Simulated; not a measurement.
Run report: BSiH5SO2, molecular dynamics

- system: BSiH5SO2
- method: RKS revPBE-d3bjatm/6-31G*

The geometry comes from this level: PBE0-D4/def2-TZVP. Figures and captions count atoms from 1; the log counts them from 0 in places.

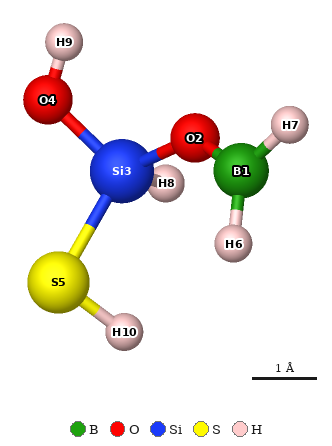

The input geometry (ball-and-stick view, seen at a tilt; atoms are numbered from 1 in the order of the input). Bond lengths as drawn: B–H 1.20 Å, B–O 1.35 Å, H–O 0.96 Å, H–S 1.34 Å, H–Si 1.48 Å, O–Si 1.63 to 1.65 Å and S–Si 2.12 Å.

The input:
```yaml
crystal:
  periodic: [false, false, false]
  atoms:
    - {symbol: B, position_ang: [-0.919167, 1.220541, 1.098403]}
    - {symbol: O, position_ang: [-0.795856, 0.010102, 0.518688]}
    - {symbol: Si, position_ang: [0.202328, -0.708838, -0.581006]}
    - {symbol: O, position_ang: [0.596184, -2.181985, -0.008715]}
    - {symbol: S, position_ang: [2.063434, 0.261755, -0.850726]}
    - {symbol: H, position_ang: [-0.165948, 2.110699, 0.809987]}
    - {symbol: H, position_ang: [-1.802594, 1.370789, 1.894583]}
    - {symbol: H, position_ang: [-0.565912, -0.754720, -1.842447]}
    - {symbol: H, position_ang: [-0.045918, -2.628686, 0.545461]}
    - {symbol: H, position_ang: [1.516748, 1.249342, -1.581128]}
basis:
  gaussian: {orbitals: "6-31G*"}
hamiltonian: {xc: {name: revPBE}, dispersion: d3bjatm}
md: {timestep: 1 fs, n_steps: 20, ensemble: nvt_nose_hoover, temperature: 700, initial_velocities: maxwell_boltzmann, seed: 775}
```

Launched with:
```bash
dft run in.yaml --threads 4 --pin off --events-out ev --progress --plain --max-ram 10444MiB
```

Output:
```
Functional definition: revPBE
  name "revPBE"
  cite "Zhang & Yang, Phys. Rev. Lett. 80, 890 (1998) doi:10.1103/PhysRevLett.80.890"
  cite "Perdew, Burke & Ernzerhof, Phys. Rev. Lett. 77, 3865 (1996) doi:10.1103/PhysRevLett.77.3865"
  parameter kappa = 1.245
  parameter beta = 0.06672455060314922
  exchange = pbe_x(kappa = kappa, mu = beta*pi^2/3)
  correlation = pbe_c(beta = beta)
1055 factors; their error is unknown
mean field evaluation 1: about -23553.4192 eV, gradient 7.0e1 eV
mean field evaluation 2: about -23519.0904 eV, gradient 1.5e2 eV
mean field evaluation 4: about -23561.8085 eV, gradient 9.9e0 eV
mean field evaluation 8: about -23562.0112 eV, gradient 2.4e-1 eV
mean field evaluation 16: about -23561.9338 eV, gradient 7.3e-5 eV
mean field -23561.93377262 eV, -865.8850952914 hartree, gradient 2.7e-5 eV, S^2 0.000000; 0 other end points of the search recorded, 0 dependent functions left out
the calculation of the forces begins
reference -23561.93381840 eV, -865.8850969738 hartree; 28, 28 occupied and 65, 65 virtual orbitals, 1055 factors
md step     0: t =     0.00 fs  T =   700.0 K  F+E_penalty+E_count = -23562.48081747 eV  E_kin = 0.723856 eV  conserved = -23561.75696147 eV  (28 SCF iters)
these checks for a lower state are left out or cut short: starts, cluster_reference, orbital_swaps, neighbouring_geometries, increment
1055 factors; their error is unknown
mean field -23561.86614875 eV, -865.8826101601 hartree, gradient 1.6e-5 eV, S^2 0.000000; 0 other end points of the search recorded, 0 dependent functions left out
[... from here on the field's lines of each further geometry are left out, up to the last ...]
md step     1: t =     1.00 fs  T =   638.4 K  F+E_penalty+E_count = -23562.41369334 eV  E_kin = 0.660189 eV  conserved = -23561.75350564 eV  (30 SCF iters, 3 dispersion substeps)
md step     2: t =     2.00 fs  T =   536.1 K  F+E_penalty+E_count = -23562.30062218 eV  E_kin = 0.554419 eV  conserved = -23561.74621672 eV  (30 SCF iters, 3 dispersion substeps)
md step     3: t =     3.00 fs  T =   486.4 K  F+E_penalty+E_count = -23562.24827442 eV  E_kin = 0.503008 eV  conserved = -23561.74531473 eV  (30 SCF iters, 3 dispersion substeps)
md step     4: t =     4.00 fs  T =   501.4 K  F+E_penalty+E_count = -23562.27011999 eV  E_kin = 0.518537 eV  conserved = -23561.75169558 eV  (30 SCF iters, 3 dispersion substeps)
md step     5: t =     5.00 fs  T =   506.3 K  F+E_penalty+E_count = -23562.27760462 eV  E_kin = 0.523551 eV  conserved = -23561.75426068 eV  (29 SCF iters, 3 dispersion substeps)
md step     6: t =     6.00 fs  T =   456.7 K  F+E_penalty+E_count = -23562.22386690 eV  E_kin = 0.472220 eV  conserved = -23561.75197328 eV  (29 SCF iters, 3 dispersion substeps)
md step     7: t =     7.00 fs  T =   370.6 K  F+E_penalty+E_count = -23562.13227290 eV  E_kin = 0.383206 eV  conserved = -23561.74952548 eV  (29 SCF iters, 3 dispersion substeps)
md step     8: t =     8.00 fs  T =   280.0 K  F+E_penalty+E_count = -23562.03676323 eV  E_kin = 0.289537 eV  conserved = -23561.74781952 eV  (30 SCF iters, 3 dispersion substeps)
md step     9: t =     9.00 fs  T =   212.6 K  F+E_penalty+E_count = -23561.96458163 eV  E_kin = 0.219843 eV  conserved = -23561.74546370 eV  (29 SCF iters, 3 dispersion substeps)
md step    10: t =    10.00 fs  T =   200.1 K  F+E_penalty+E_count = -23561.95021816 eV  E_kin = 0.206895 eV  conserved = -23561.74419004 eV  (29 SCF iters, 3 dispersion substeps)
md step    11: t =    11.00 fs  T =   255.7 K  F+E_penalty+E_count = -23562.01022023 eV  E_kin = 0.264390 eV  conserved = -23561.74688729 eV  (29 SCF iters, 3 dispersion substeps)
md step    12: t =    12.00 fs  T =   343.7 K  F+E_penalty+E_count = -23562.10559426 eV  E_kin = 0.355458 eV  conserved = -23561.75148325 eV  (29 SCF iters, 3 dispersion substeps)
md step    13: t =    13.00 fs  T =   401.8 K  F+E_penalty+E_count = -23562.16863903 eV  E_kin = 0.415503 eV  conserved = -23561.75488249 eV  (29 SCF iters, 3 dispersion substeps)
md step    14: t =    14.00 fs  T =   388.3 K  F+E_penalty+E_count = -23562.15353537 eV  E_kin = 0.401521 eV  conserved = -23561.75421935 eV  (30 SCF iters, 3 dispersion substeps)
md step    15: t =    15.00 fs  T =   326.5 K  F+E_penalty+E_count = -23562.08240857 eV  E_kin = 0.337580 eV  conserved = -23561.74748146 eV  (30 SCF iters, 3 dispersion substeps)
md step    16: t =    16.00 fs  T =   307.1 K  F+E_penalty+E_count = -23562.05778988 eV  E_kin = 0.317611 eV  conserved = -23561.74326540 eV  (30 SCF iters, 3 dispersion substeps)
md step    17: t =    17.00 fs  T =   377.4 K  F+E_penalty+E_count = -23562.13626276 eV  E_kin = 0.390306 eV  conserved = -23561.74955157 eV  (30 SCF iters, 3 dispersion substeps)
md step    18: t =    18.00 fs  T =   465.8 K  F+E_penalty+E_count = -23562.23217415 eV  E_kin = 0.481676 eV  conserved = -23561.75476063 eV  (29 SCF iters, 3 dispersion substeps)
md step    19: t =    19.00 fs  T =   498.1 K  F+E_penalty+E_count = -23562.26328563 eV  E_kin = 0.515124 eV  conserved = -23561.75322095 eV  (30 SCF iters, 3 dispersion substeps)
the calculation of the forces begins
reference -23561.69356741 eV, -865.8762679127 hartree; 28, 28 occupied and 65, 65 virtual orbitals, 1055 factors
1055 factors; their error is unknown
mean field evaluation 192: about -23561.6935 eV, gradient 2.4e-3 eV
mean field -23561.69352189 eV, -865.8762662402 hartree, gradient 2.0e-5 eV, S^2 0.000000; 1 other end points of the search recorded, 0 dependent functions left out
the calculation of the forces begins
reference -23561.69356741 eV, -865.8762679127 hartree; 28, 28 occupied and 65, 65 virtual orbitals, 1055 factors
md step    20: t =    20.00 fs  T =   476.3 K  F+E_penalty+E_count = -23562.23765533 eV  E_kin = 0.492579 eV  conserved = -23561.75097376 eV  (29 SCF iters, 3 dispersion substeps)
```

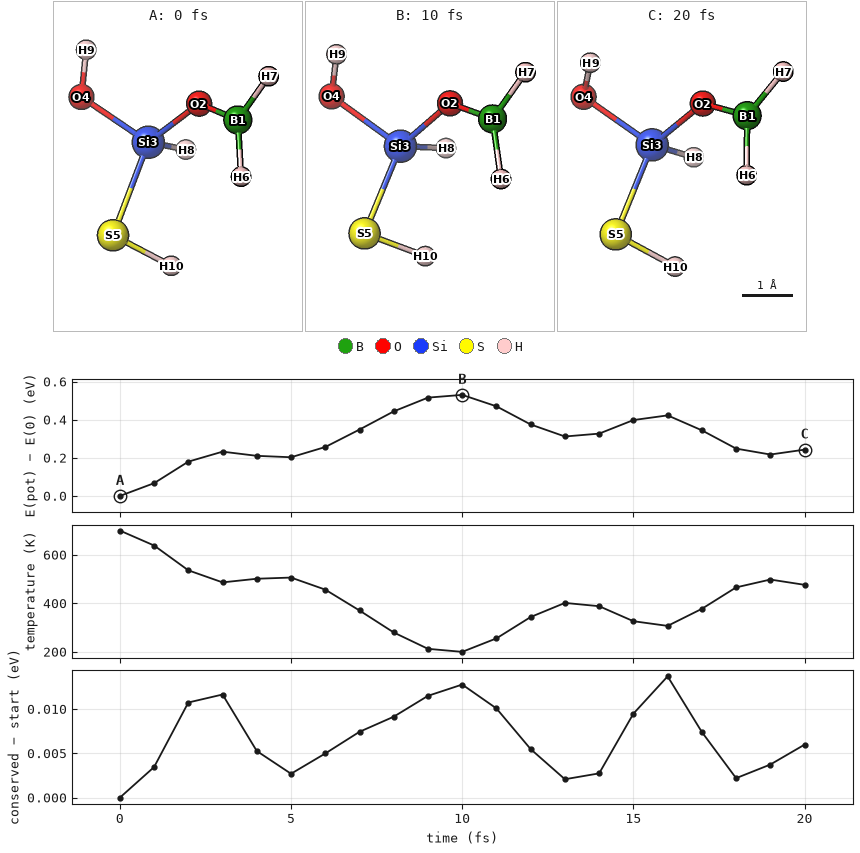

Frames of the molecular dynamics (ball-and-stick, seen at a tilt) above the curves, on which the letters mark them. The trajectory kept here has 21 frames over 20 fs. The temperature starts at 700 K, ranges from 200 to 700 K and averages 367 K over the second half. The potential energy ends 0.243 eV above its first value. The conserved quantity stays within 0.014 eV. After an unweighted best fit of the last frame on the first, the root-mean-square displacement is 0.20 Å, and H9 has moved furthest (0.44 Å).

```
Total energy: -23562.23770084 eV, -865.8962644475 hartree
Atom 0 at    -1.054480     1.233775     1.130300 Å, force     1.308955     1.863066    -0.117397 eV/Å
Atom 1 at    -0.775152     0.045117     0.592623 Å, force     0.269278    -1.960148    -1.127468 eV/Å
Atom 2 at     0.235385    -0.677273    -0.611244 Å, force    -1.292619    -0.418580     0.684433 eV/Å
Atom 3 at     0.607427    -2.225846    -0.038354 Å, force    -0.233583     0.808058    -0.816585 eV/Å
Atom 4 at     2.062205     0.214437    -0.863645 Å, force     1.320005     1.173490    -0.437629 eV/Å
Atom 5 at    -0.185797     2.152464     0.911947 Å, force    -1.058294    -0.595452     0.363376 eV/Å
Atom 6 at    -2.062269     1.363261     1.771049 Å, force    -0.086645     0.067794     0.139228 eV/Å
Atom 7 at    -0.514026    -0.578026    -1.901217 Å, force    -0.178663    -0.241052     0.176538 eV/Å
Atom 8 at     0.232558    -2.218262     0.848011 Å, force    -0.311808    -0.492185     0.938126 eV/Å
Atom 9 at     1.528037     1.252003    -1.595069 Å, force     0.263374    -0.204991     0.197376 eV/Å
Dipole moment:    -0.192217     0.063242    -0.050003 e Å
```

Trajectory as extended XYZ (Å, eV, eV/Å), 10 of the 21 frames kept, from step=0 to step=20:
```
10
Properties=species:S:1:pos:R:3:forces:R:3 step=0 time_fs=0.0 energy=-23562.48082 temperature=700.0
B    -0.9192    1.2205    1.0984   -0.0197   0.5783   0.2618
O    -0.7959    0.0101    0.5187   -0.6882  -0.2459   0.3838
Si    0.2023   -0.7088   -0.5810    0.1387   0.2476  -0.7560
O     0.5962   -2.1820   -0.0087    0.9102  -0.7438  -0.0808
S     2.0634    0.2618   -0.8507    0.5354  -0.0692   0.1236
H    -0.1659    2.1107    0.8100    0.1558   0.1809  -0.0623
H    -1.8026    1.3708    1.8946   -0.1874   0.0140   0.1583
H    -0.5659   -0.7547   -1.8424   -0.1657   0.0275  -0.2670
H    -0.0459   -2.6287    0.5455   -0.5713  -0.3296   0.4691
H     1.5167    1.2493   -1.5811   -0.1079   0.3402  -0.2305
10
Properties=species:S:1:pos:R:3:forces:R:3 step=2 time_fs=2.0 energy=-23562.30062 temperature=536.1
B    -0.9204    1.2358    1.0981   -2.1217  -2.3122   0.8283
O    -0.7903    0.0010    0.5174   -0.6608   0.7846   0.8504
Si    0.2143   -0.6932   -0.5860   -0.2114  -0.7527  -0.2802
O     0.5971   -2.1892   -0.0101    0.9701  -0.1841  -0.5343
S     2.0564    0.2509   -0.8490    0.5258   0.7238  -0.4075
H    -0.2557    2.0914    0.8784    2.0177   2.2186  -0.7891
H    -1.8397    1.3575    1.8743   -0.0220  -0.0316   0.0332
H    -0.6032   -0.7291   -1.8097   -0.0879   0.0071  -0.4634
H    -0.0093   -2.6030    0.6003   -0.7194  -0.3332   0.6248
H     1.4462    1.2355   -1.5893    0.3096  -0.1201   0.1378
10
Properties=species:S:1:pos:R:3:forces:R:3 step=4 time_fs=4.0 energy=-23562.27012 temperature=501.4
B    -0.9286    1.2436    1.1006   -1.8459  -2.2096   0.5707
O    -0.7864   -0.0062    0.5182   -0.6018   1.5309   1.1638
Si    0.2259   -0.6786   -0.5914   -0.7872  -1.6260  -0.0725
O     0.6002   -2.1970   -0.0126   -0.1400  -0.5091   0.3914
S     2.0500    0.2409   -0.8477    0.6465   1.2730  -0.7642
H    -0.2750    2.1491    0.9191    1.5304   1.4536  -0.6425
H    -1.8777    1.3431    1.8553    0.1178  -0.0303  -0.0490
H    -0.6435   -0.7031   -1.7940    0.1428  -0.0034  -0.3709
H     0.0031   -2.5878    0.6751    0.3241   0.4701  -0.5688
H     1.3872    1.2177   -1.5927    0.6132  -0.3493   0.3420
10
Properties=species:S:1:pos:R:3:forces:R:3 step=7 time_fs=7.0 energy=-23562.13227 temperature=370.6
B    -0.9510    1.2433    1.1073    0.2531   0.2895  -0.1797
O    -0.7831   -0.0100    0.5247   -0.4280   1.9086   1.2360
Si    0.2411   -0.6612   -0.5996   -1.7035  -2.5916   0.1087
O     0.6040   -2.2106   -0.0144   -0.3423   0.1223   0.2675
S     2.0420    0.2287   -0.8474    1.2819   1.3343  -0.7227
H    -0.2182    2.3059    0.9404   -0.6258  -1.5827  -0.0797
H    -1.9263    1.3204    1.8241    0.1248   0.0807   0.0172
H    -0.6901   -0.6646   -1.7938    0.5362  -0.0283  -0.0345
H     0.0455   -2.5314    0.7435    0.3384   0.4440  -0.7203
H     1.3424    1.1691   -1.5751    0.5651   0.0233   0.1075
10
Properties=species:S:1:pos:R:3:forces:R:3 step=9 time_fs=9.0 energy=-23561.96458 temperature=212.6
B    -0.9658    1.2432    1.1114    0.7040   0.6993  -0.3553
O    -0.7822   -0.0069    0.5328   -0.2273   1.7331   1.0169
Si    0.2484   -0.6538   -0.6050   -2.1421  -2.9256   0.3783
O     0.6056   -2.2196   -0.0148    0.3988   0.9950  -1.1340
S     2.0384    0.2226   -0.8484    1.9016   1.0199  -0.4179
H    -0.1986    2.3513    0.9478   -1.0093  -2.0535   0.0188
H    -1.9527    1.3084    1.8036    0.0507   0.1623   0.1108
H    -0.6979   -0.6401   -1.7974    0.6282  -0.0588   0.0639
H     0.0908   -2.4715    0.7550   -0.5660  -0.1385   0.6049
H     1.3400    1.1354   -1.5567    0.2614   0.5668  -0.2866
10
Properties=species:S:1:pos:R:3:forces:R:3 step=11 time_fs=11.0 energy=-23562.01022 temperature=255.7
B    -0.9783    1.2454    1.1142    0.6195   0.5994  -0.3060
O    -0.7819    0.0004    0.5432    0.0056   1.2781   0.6304
Si    0.2529   -0.6505   -0.6098   -2.3703  -2.9408   0.7978
O     0.6079   -2.2264   -0.0176    0.2278   1.1595  -1.1720
S     2.0372    0.2178   -0.8498    2.3050   0.8634  -0.2371
H    -0.2165    2.3197    0.9558   -0.8802  -1.7538   0.0129
H    -1.9770    1.3025    1.7872    0.0198   0.2013   0.1523
H    -0.6821   -0.6179   -1.7990    0.5144  -0.0919  -0.0154
H     0.1170   -2.4152    0.7862   -0.5188  -0.1723   0.6395
H     1.3478    1.1229   -1.5489    0.0773   0.8571  -0.5025
10
Properties=species:S:1:pos:R:3:forces:R:3 step=13 time_fs=13.0 energy=-23562.16864 temperature=401.8
B    -0.9888    1.2496    1.1161   -0.2828  -0.3666   0.0087
O    -0.7816    0.0107    0.5552    0.2116   0.6061   0.1481
Si    0.2541   -0.6511   -0.6135   -2.3494  -2.6670   1.2827
O     0.6107   -2.2304   -0.0231   -0.6991   0.9388   0.2820
S     2.0387    0.2140   -0.8516    2.2156   1.1724  -0.4240
H    -0.2664    2.2234    0.9639    0.0239  -0.3559  -0.1409
H    -2.0004    1.3041    1.7764    0.0621   0.1971   0.1249
H    -0.6470   -0.5992   -1.8015    0.2340  -0.1219  -0.2304
H     0.1256   -2.3650    0.8380    0.3304   0.0417  -0.7682
H     1.3596    1.1416   -1.5592    0.2539   0.5553  -0.2828
10
Properties=species:S:1:pos:R:3:forces:R:3 step=16 time_fs=16.0 energy=-23562.05779 temperature=307.1
B    -1.0086    1.2510    1.1195   -2.2874  -2.4047   0.6597
O    -0.7801    0.0283    0.5735    0.3659  -0.6703  -0.5826
Si    0.2500   -0.6587   -0.6156   -1.9501  -1.8801   1.6335
O     0.6116   -2.2321   -0.0298   -0.8091   1.0238   0.4095
S     2.0457    0.2111   -0.8553    1.6828   1.7631  -0.8323
H    -0.3151    2.0873    0.9614    2.1342   2.6165  -0.5133
H    -2.0304    1.3205    1.7686    0.0970   0.1634   0.0794
H    -0.5812   -0.5802   -1.8241   -0.1745  -0.1662  -0.4335
H     0.1624   -2.2889    0.8596    0.3266  -0.1954  -0.7040
H     1.3995    1.2016   -1.5893    0.6146  -0.2502   0.2835
10
Properties=species:S:1:pos:R:3:forces:R:3 step=18 time_fs=18.0 energy=-23562.23217 temperature=465.8
B    -1.0305    1.2428    1.1243   -0.5684  -0.1931   0.3359
O    -0.7781    0.0385    0.5842    0.3588  -1.5093  -0.9625
Si    0.2438   -0.6672   -0.6143   -1.6171  -1.1851   1.3074
O     0.6098   -2.2302   -0.0331   -0.1893   1.0558  -0.9492
S     2.0531    0.2118   -0.8590    1.4286   1.6994  -0.7908
H    -0.2628    2.0990    0.9386    0.6358   1.0741  -0.0962
H    -2.0461    1.3395    1.7675   -0.0125   0.1277   0.1226
H    -0.5433   -0.5752   -1.8586   -0.2362  -0.2036  -0.2249
H     0.2033   -2.2456    0.8393   -0.3592  -0.4292   0.8668
H     1.4533    1.2347   -1.5993    0.5596  -0.4368   0.3909
10
Properties=species:S:1:pos:R:3:forces:R:3 step=20 time_fs=20.0 energy=-23562.23766 temperature=476.3
B    -1.0545    1.2338    1.1303    1.3090   1.8631  -0.1174
O    -0.7752    0.0451    0.5926    0.2693  -1.9601  -1.1275
Si    0.2354   -0.6773   -0.6112   -1.2926  -0.4186   0.6844
O     0.6074   -2.2258   -0.0384   -0.2336   0.8081  -0.8166
S     2.0622    0.2144   -0.8636    1.3200   1.1735  -0.4376
H    -0.1858    2.1525    0.9119   -1.0583  -0.5955   0.3634
H    -2.0623    1.3633    1.7710   -0.0866   0.0678   0.1392
H    -0.5140   -0.5780   -1.9012   -0.1787  -0.2411   0.1765
H     0.2326   -2.2183    0.8480   -0.3118  -0.4922   0.9381
H     1.5280    1.2520   -1.5951    0.2634  -0.2050   0.1974
```

Key numbers:

- outcome: finished
- mean temperature over the second half: 367 K
- trajectory: 20 steps, 20 fs
- ensemble: nvt_nose_hoover
- temperature in the input: 700 K
- time step: 1 fs
- potential energy (last step): −23562.2377 eV
- mean-field energy (last step): −23561.6936 eV
- dispersion energy (last step): −0.5441 eV
- SCF solution under orbital rotations (last step): stable
- largest force (length of the vector) (last step): 2.280 eV/Å
- dipole moment (last step): 1.00 D
- hardware: 4 threads of Intel Xeon @ 2.60GHz, 23 GiB of memory available, shared host
- wall time: 17 s (CPU time 60 s)
- peak memory: 0.15 GiB

So short a trajectory is not equilibrated. The temperature stays far from the 700 K of the thermostat over the second half: the run isn't equilibrated.
